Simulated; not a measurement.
# Phonons of W, coloured by their Grüneisen parameters

Tungsten (W), cubic, space group Im3̄m (No. 229); a = 3.136 Å. Phonons computed with LDA by linear response on a 4 × 4 × 4 mesh of wavevectors (a plane-wave cutoff of 420 eV and 20 × 20 × 20 k-points).

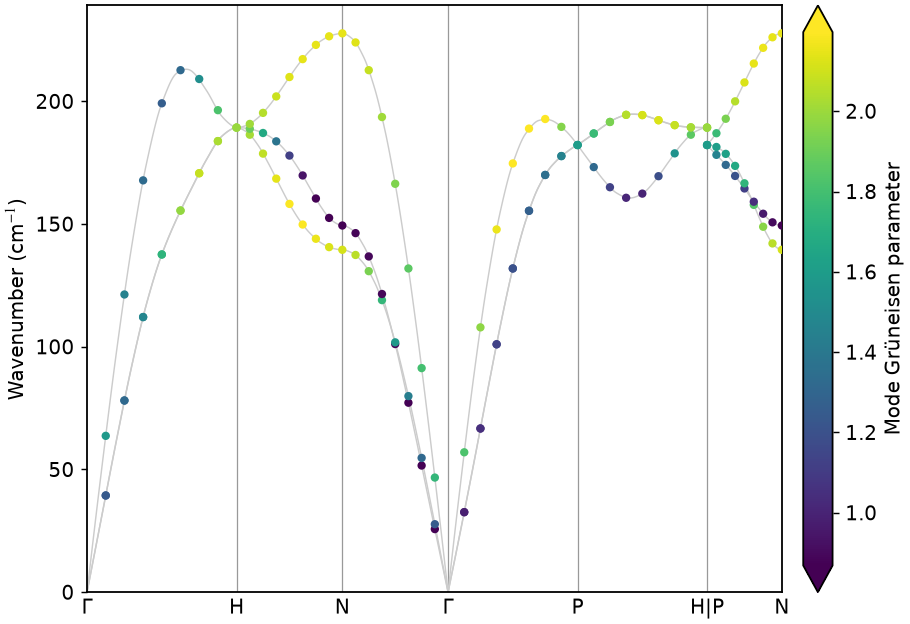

The Grüneisen parameter of a mode, −d ln ω / d ln V, tells how its frequency responds to a change of volume; here it comes from phonons at 98.5 and 101.5 % of the volume. Apart from Γ itself it runs on this path from 0.81 (between Γ and N, about 12 % of the way from Γ, 25.7 cm⁻¹) to 2.37 (between P and Γ, about 38 % of the way from P, 189 cm⁻¹). All the modes shown soften when the crystal expands.

Measured cost: 68 s on 8 threads of Arm Neoverse V1, shared host (DFPT phonons, LDA, W, 1 atom, k-mesh 20×20×20, cutoff 420 eV, q-mesh 4×4×4).
